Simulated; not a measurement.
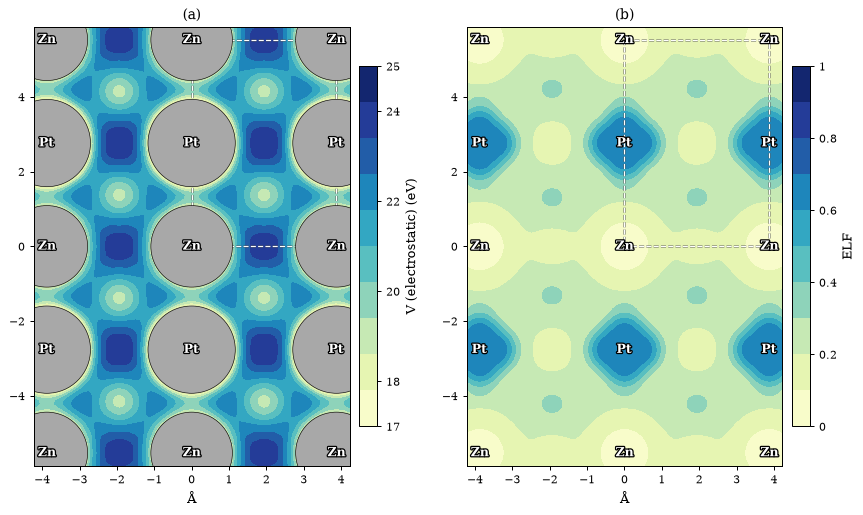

ZnPt3. (a) electrostatic potential (local pseudopotential plus Hartree) felt by an electron; (b) ELF on the (101) plane of the conventional cell. Grey discs cover the atomic cores in the potential map.

Space group P4/mmm; changed on purpose from its base cell (engineering shear strain xy +0.0000, normal strain along z +0.0175); computed pressure about −4 GPa in this cell.

The calculation used DFT PBEsol, scalar-relativistic, plane waves, PAW.

**What do the fields say about this system?**

Atoms in the plane: Zn and Pt.
Zn–Pt (2.76 Å): the ELF is about 0.25 at the midpoint; no localised pair shows between them.
The features right at Pt lie inside the PAW spheres, where the map follows smoothed inner orbitals and isn't to be read closely.
Outside the cores the potential energy rises away from the atoms and is highest about 1.9 Å from the nearest atoms; its zero is arbitrary.

Timing: the PBEsol single point behind this (4 atoms in its input) needed 11 s (wall time) on 2 threads of Arm Neoverse V2, with a peak memory of 0.55 GiB. The host was shared, and the program was a development build.
